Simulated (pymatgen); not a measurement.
# Li₉Ga₃P₈O₂₉ with part of its Ga replaced by In

Li₉Ga₃P₈O₂₉ in the trigonal space group P3̄c1, with a = 9.729 Å and c = 13.583 Å. Kinematic patterns for neutrons of 1 Å, with 50 % of the Ga atoms replaced at random by In. Each pattern is scaled to its strongest line.

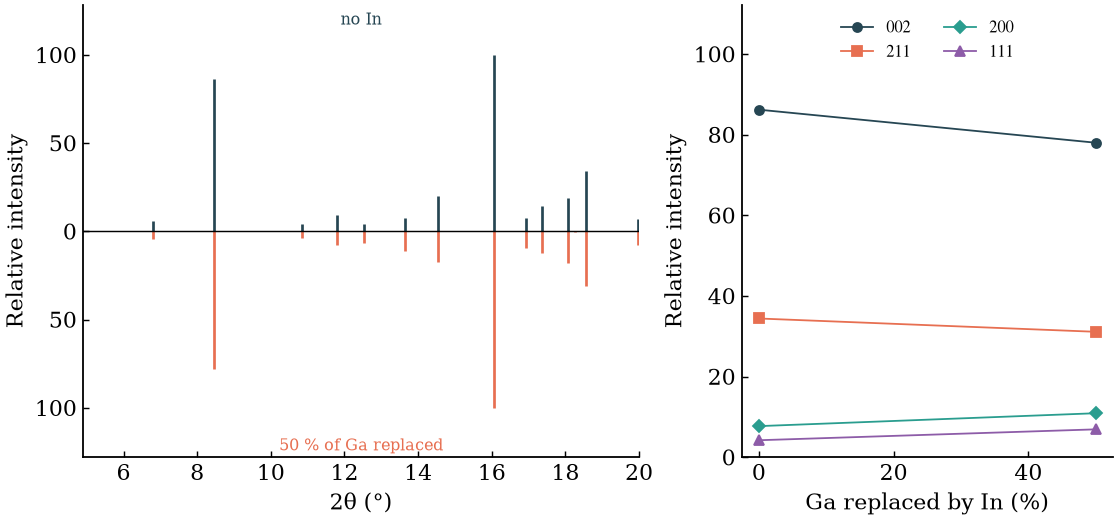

(002) at 8.44° changes most, from 86 % of the strongest line to 78 %. For neutrons Ga has a scattering length of 7.3 fm and In one of 4.1 fm, so the site's average goes to 5.7 fm. The cell was kept fixed, so the lines stay where they are; in a real solid solution the lattice constants would change too and shift them.

Values given without a source come from calculations.

Run times and hardware (pymatgen, neutron powder pattern, Li9Ga3P8O29): 2 runs, 2.3 to 2.5 s each, on 1 thread of Arm Neoverse N1, shared host.
